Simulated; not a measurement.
# Al2H4F2: a spread of methods and bases, part 2 of 2

Gaussian basis; the settings change from run to run. Earlier steps stand in the parts before.

## Step 6: r2SCAN0/x2c-TZVPPall

This run has atoms shaken by 0.15 Å, D3(BJ) with three-body dispersion, high accuracy.

in.yaml reads:

```yaml
crystal:
  periodic: [false, false, false]
  atoms:
    - {symbol: F, position_ang: [-0.713943, -0.035984, 0.909791]}
    - {symbol: Al, position_ang: [0.061820, 1.352767, 0.308520]}
    - {symbol: F, position_ang: [0.879016, 0.026371, -0.953293]}
    - {symbol: Al, position_ang: [-0.182877, -1.438130, -0.138011]}
    - {symbol: H, position_ang: [-1.284705, 2.056207, -0.711307]}
    - {symbol: H, position_ang: [1.399110, 1.952794, 0.939540]}
    - {symbol: H, position_ang: [0.779133, -2.258587, 1.300028]}
    - {symbol: H, position_ang: [-1.118844, -2.070598, -0.735588]}
basis:
  gaussian: {orbitals: x2c-TZVPPall}
hamiltonian: {xc: {name: r2SCAN0}, dispersion: d3bjatm}
accuracy: high
output: {forces: true}
```

Run with:

```sh
dft run in.yaml --threads 4 --pin off --events-out ev --progress --plain --max-ram 10444MiB
```

The program printed, cut to the lines that bear on the results:

```text
Functional definition: r2SCAN0
  name "r2SCAN0"
  cite "Bursch, Neugebauer, Ehlert & Grimme, J. Chem. Phys. 156, 134105 (2022) doi:10.1063/5.0086040"
  cite "Furness, Kaplan, Ning, Perdew & Sun, J. Phys. Chem. Lett. 11, 8208 (2020) doi:10.1021/acs.jpclett.0c02405"
  cite "Furness, Kaplan, Ning, Perdew & Sun, J. Phys. Chem. Lett. 11, 9248 (2020) doi:10.1021/acs.jpclett.0c03077"
  parent r2scan
[...]
3464 factors; integrals over basis functions are off by at most 1.5e-8 eV
[...]
mean field -18721.97356285 eV, -688.0198382252 hartree, gradient 5.9e-8 eV, S^2 0.000000; 0 other end points of the search recorded, 0 dependent functions left out
[...]
reference -18721.97356374 eV, -688.0198382581 hartree; 24, 24 occupied and 178, 178 virtual orbitals, 3464 factors
Total energy: -18722.01727678 eV, -688.0214446827 hartree
Relativity: scalar
Atom 0 at    -0.713943    -0.035984     0.909791 Å, force    -0.581970    -0.841950     0.443193 eV/Å
Atom 1 at     0.061820     1.352767     0.308520 Å, force    -0.018507     1.310204    -2.971512 eV/Å
Atom 2 at     0.879016     0.026371    -0.953293 Å, force    -1.811033    -0.815573     1.527898 eV/Å
Atom 3 at    -0.182877    -1.438130    -0.138011 Å, force     7.751296     3.445017     5.576971 eV/Å
Atom 4 at    -1.284705     2.056207    -0.711307 Å, force     1.712027    -0.604617     1.371222 eV/Å
Atom 5 at     1.399110     1.952794     0.939540 Å, force    -0.660779    -0.101343     0.112083 eV/Å
Atom 6 at     0.779133    -2.258587     1.300028 Å, force    -0.993508     0.950798    -2.126793 eV/Å
Atom 7 at    -1.118844    -2.070598    -0.735588 Å, force    -5.397527    -3.342536    -3.933063 eV/Å
Dipole moment:    -0.189510    -0.000327    -0.016311 e Å
```

Wall time 14 s (4 threads of Arm Neoverse V2, shared host); peak memory 1.2 GiB.

Largest force 10.152 eV/Å, dipole 0.91 D.

## Step 7: revPBE0/6-31G

Options: high accuracy.

in.yaml reads:

```yaml
crystal:
  periodic: [false, false, false]
  atoms:
    - {symbol: F, position_ang: [-0.713386, 0.054722, 0.937529]}
    - {symbol: Al, position_ang: [0.114416, 1.393452, 0.005792]}
    - {symbol: F, position_ang: [0.712602, -0.054644, -0.938138]}
    - {symbol: Al, position_ang: [-0.114481, -1.393453, -0.005844]}
    - {symbol: H, position_ang: [-0.948089, 2.177215, -0.847760]}
    - {symbol: H, position_ang: [1.290430, 1.984958, 0.865368]}
    - {symbol: H, position_ang: [0.948644, -2.176003, 0.848048]}
    - {symbol: H, position_ang: [-1.290147, -1.986237, -0.865004]}
basis:
  gaussian: {orbitals: 6-31G}
hamiltonian: {xc: {name: revPBE0}}
accuracy: high
```

Same command.

The program printed, cut to the lines that bear on the results:

```text
Functional definition: revPBE0
  name "revPBE0"
  cite "Zhang & Yang, Phys. Rev. Lett. 80, 890 (1998) doi:10.1103/PhysRevLett.80.890"
  cite "Adamo & Barone, J. Chem. Phys. 110, 6158 (1999) doi:10.1063/1.478522"
  cite "Perdew, Burke & Ernzerhof, Phys. Rev. Lett. 77, 3865 (1996) doi:10.1103/PhysRevLett.77.3865"
[...]
1280 factors; integrals over basis functions are off by at most 5.0e-9 eV
[...]
mean field -18688.82766811 eV, -686.8017490608 hartree, gradient 6.3e-8 eV, S^2 0.000000; 0 other end points of the search recorded, 0 dependent functions left out
reference -18688.82767314 eV, -686.8017492454 hartree; 24, 24 occupied and 28, 28 virtual orbitals, 1280 factors
Total energy: -18688.82767314 eV, -686.8017492454 hartree
```

It took 1.4 s on 4 threads of Arm Neoverse V2, shared host.

## Step 8: wB97X/aug-cc-pVDZ

This run has finite nuclei, relativity set to scalar.

Changes to in.yaml since step 7:

```diff
@@ -12,4 +12,3 @@
 basis:
-  gaussian: {orbitals: 6-31G}
-hamiltonian: {xc: {name: revPBE0}}
-accuracy: high
+  gaussian: {orbitals: aug-cc-pVDZ, nuclear_model: gaussian}
+hamiltonian: {xc: {name: wB97X}, pseudopotentials: {relativity: scalar}}
```

Launched as before.

The program printed, cut to the lines that bear on the results:

```text
Functional definition: wB97X
  name "wB97X"
  cite "Chai & Head-Gordon, J. Chem. Phys. 128, 084106 (2008) doi:10.1063/1.2834918"
  cite "Becke, J. Chem. Phys. 107, 8554 (1997) doi:10.1063/1.475007"
[...]
  # The coefficients of nought are those of the uniform gas.
[...]
      + exact_x_lr(omega)
[...]
      + integral(e_c_pw_opposite_spin*poly(b97_u_opposite, 1, cos1, cos2, cos3, cos4))
1304 factors; their error is unknown
503 factors; integrals over basis functions are off by at most 7.2e-6 eV
[...]
mean field -18722.59527447 eV, -688.0426857061 hartree, gradient 1.3e-5 eV, S^2 0.000000; 0 other end points of the search recorded, 0 dependent functions left out
reference -18722.59522783 eV, -688.0426839919 hartree; 24, 24 occupied and 112, 112 virtual orbitals, 1304 factors
Total energy: -18722.59522783 eV, -688.0426839919 hartree
Relativity: scalar
```

Run time: 3.6 s. Hardware: 4 threads of Arm Neoverse V2, shared host.

## Step 9: wB97X/def2-mTZVPP

Set apart from the defaults: charge -1, multiplicity 2.

Changes to in.yaml since step 8:

```diff
@@ -12,3 +12,6 @@
 basis:
-  gaussian: {orbitals: aug-cc-pVDZ, nuclear_model: gaussian}
-hamiltonian: {xc: {name: wB97X}, pseudopotentials: {relativity: scalar}}
+  gaussian: {orbitals: def2-mTZVPP}
+total_charge: -1
+magnetization: {spin_polarized: true, initial_magnetization: 1}
+hamiltonian: {xc: {name: wB97X}}
+output: {forces: true}
```

Launched as before.

The program printed, cut to the lines that bear on the results:

```text
Functional definition: wB97X
  name "wB97X"
  cite "Chai & Head-Gordon, J. Chem. Phys. 128, 084106 (2008) doi:10.1063/1.2834918"
  cite "Becke, J. Chem. Phys. 107, 8554 (1997) doi:10.1063/1.475007"
[...]
  # The coefficients of nought are those of the uniform gas.
[...]
      + exact_x_lr(omega)
[...]
      + integral(e_c_pw_opposite_spin*poly(b97_u_opposite, 1, cos1, cos2, cos3, cos4))
1004 factors; their error is unknown
260 factors; integrals over basis functions are off by at most 6.4e-6 eV
[...]
mean field -18697.52039286 eV, -687.1212008030 hartree, gradient 1.6e-6 eV, S^2 0.751842; 4 other end points of the search recorded, 0 dependent functions left out
[...]
reference -18697.52037091 eV, -687.1211999966 hartree; 25, 24 occupied and 87, 88 virtual orbitals, 1004 factors
Total energy: -18697.52037091 eV, -687.1211999966 hartree
Atom 0 at    -0.713386     0.054722     0.937529 Å, force    -0.199746     0.015220     0.262130 eV/Å
Atom 1 at     0.114416     1.393452     0.005792 Å, force     0.059173     0.715229     0.003037 eV/Å
Atom 2 at     0.712602    -0.054644    -0.938138 Å, force     0.199179    -0.014778    -0.262527 eV/Å
Atom 3 at    -0.114481    -1.393453    -0.005844 Å, force    -0.058556    -0.715720    -0.002615 eV/Å
Atom 4 at    -0.948089     2.177215    -0.847760 Å, force    -0.094064     0.155312    -0.080576 eV/Å
Atom 5 at     1.290430     1.984958     0.865368 Å, force     0.118112     0.137341     0.081751 eV/Å
Atom 6 at     0.948644    -2.176003     0.848048 Å, force     0.094076    -0.155426     0.080628 eV/Å
Atom 7 at    -1.290147    -1.986237    -0.865004 Å, force    -0.118173    -0.137177    -0.081828 eV/Å
Dipole moment:    -0.000262     0.000237    -0.000207 e Å
```

Run time: 16 s. Hardware: 4 threads of Arm Neoverse V2, shared host; peak memory 0.57 GiB.

Largest force 0.718 eV/Å, ⟨S²⟩ 0.752.

## Step 10: r2SCAN50/6-31++G**

Set apart from the defaults: multiplicity 3, atoms shaken by 0.08 Å, a point charge of -1.00 e beside it.

in.yaml reads:

```yaml
crystal:
  periodic: [false, false, false]
  atoms:
    - {symbol: F, position_ang: [-0.713333, 0.003315, 1.126520]}
    - {symbol: Al, position_ang: [0.056324, 1.539875, 0.125453]}
    - {symbol: F, position_ang: [0.698790, -0.010534, -0.954124]}
    - {symbol: Al, position_ang: [-0.120953, -1.507268, 0.008939]}
    - {symbol: H, position_ang: [-0.884687, 2.074736, -0.824499]}
    - {symbol: H, position_ang: [1.251837, 1.836826, 0.803108]}
    - {symbol: H, position_ang: [1.010866, -2.066317, 0.860171]}
    - {symbol: H, position_ang: [-1.225252, -1.964445, -0.815825]}
basis:
  gaussian: {orbitals: "6-31++G**", point_charges: [{charge: -1.00, position_ang: [5.267, 0.745, 0.894]}]}
magnetization: {spin_polarized: true, initial_magnetization: 2}
hamiltonian: {xc: {name: r2SCAN50}}
output: {forces: true}
```

Same command.

The program printed, cut to the lines that bear on the results:

```text
Functional definition: r2SCAN50
  name "r2SCAN50"
  cite "Bursch, Neugebauer, Ehlert & Grimme, J. Chem. Phys. 156, 134105 (2022) doi:10.1063/5.0086040"
  cite "Furness, Kaplan, Ning, Perdew & Sun, J. Phys. Chem. Lett. 11, 8208 (2020) doi:10.1021/acs.jpclett.0c02405"
  cite "Furness, Kaplan, Ning, Perdew & Sun, J. Phys. Chem. Lett. 11, 9248 (2020) doi:10.1021/acs.jpclett.0c03077"
  parent r2scan
[...]
882 factors; integrals over basis functions are off by at most 9.7e-4 eV
[...]
mean field -18683.74403689 eV, -686.6149290590 hartree, gradient 1.2e-5 eV, S^2 2.012788; 2 other end points of the search recorded, 0 dependent functions left out
[...]
reference -18683.74406119 eV, -686.6149299520 hartree; 25, 23 occupied and 83, 85 virtual orbitals, 882 factors
Total energy: -18683.74406119 eV, -686.6149299520 hartree
Atom 0 at    -0.713333     0.003315     1.126520 Å, force     1.038672     0.597253    -1.704165 eV/Å
Atom 1 at     0.056324     1.539875     0.125453 Å, force    -0.399805    -4.391849    -0.341660 eV/Å
Atom 2 at     0.698790    -0.010534    -0.954124 Å, force    -1.328204    -0.238755     1.733004 eV/Å
Atom 3 at    -0.120953    -1.507268     0.008939 Å, force    -0.457487     4.505342     0.207286 eV/Å
Atom 4 at    -0.884687     2.074736    -0.824499 Å, force    -1.802973     1.186176    -1.261961 eV/Å
Atom 5 at     1.251837     1.836826     0.803108 Å, force     2.399537     1.189999     1.740891 eV/Å
Atom 6 at     1.010866    -2.066317     0.860171 Å, force     2.104980    -1.334405     1.125713 eV/Å
Atom 7 at    -1.225252    -1.964445    -0.815825 Å, force    -1.504514    -1.477688    -1.520227 eV/Å
Dipole moment:     0.505675     0.158146     0.125237 e Å
```

Run time: 8 s. Hardware: 4 threads of Arm Neoverse V2, shared host.

Largest force 4.533 eV/Å, dipole 2.61 D, ⟨S²⟩ 2.013.

## Step 11: The runs in one table

```csv
level,charge,multiplicity,geometry,functions,energy (eV),time
revPBE0/cc-pVDZ,-1,2,relaxed,84,-18691.013,1.8 s
r2SCAN0/STO-3G,0,1,relaxed,32,-18456.910,1.1 s
RPBE/pcseg-2,0,3,relaxed,184,-18693.751,6.5 s
wB97X/def2-SVP,1,2,shaken,84,-18675.034,7.5 s
r2SCAN0/x2c-TZVPPall,0,1,shaken,202,-18722.017,14 s
revPBE0/6-31G,0,1,relaxed,52,-18688.828,1.4 s
wB97X/aug-cc-pVDZ,0,1,relaxed,136,-18722.595,3.6 s
wB97X/def2-mTZVPP,-1,2,relaxed,112,-18697.520,16 s
r2SCAN50/6-31++G**,0,3,"shaken, point charge",108,-18683.744,8 s
```

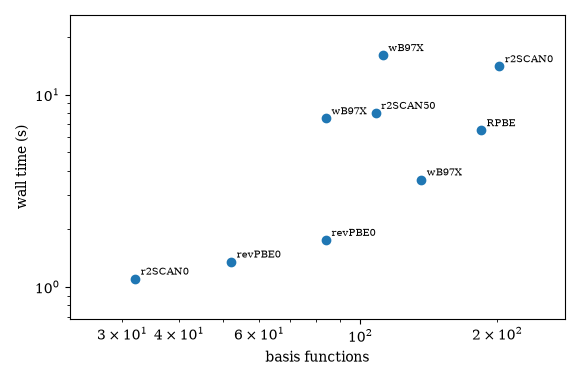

Wall time against the number of basis functions (shared host).

## Step 12: Summary of results

The summary covers parts 1 to 2.

| quantity | value |
| --- | --- |
| runs | 9 |
| quickest | r2SCAN0/STO-3G, 1.1 s |
| slowest | wB97X/def2-mTZVPP, 16 s |
| spread of total energies, same state and geometry | 265.7 eV |

In words: wB97X/def2-mTZVPP took 15 times as long as r2SCAN0/STO-3G. The jobs differ in tasks and options as well as level. The totals spread over 266 eV; they can't be compared across methods or bases. Some of these runs are scalar-relativistic and others not, which shifts the totals of all-electron atoms past neon by eV; core potentials, where a basis has them, take the core out of the total altogether. At the PBE0-D4/def2-TZVP geometry and in the same state, runs without warnings or point charges leave forces up to 1.89 eV/Å (r2SCAN0/STO-3G), against 10.2 eV/Å where the atoms were moved.
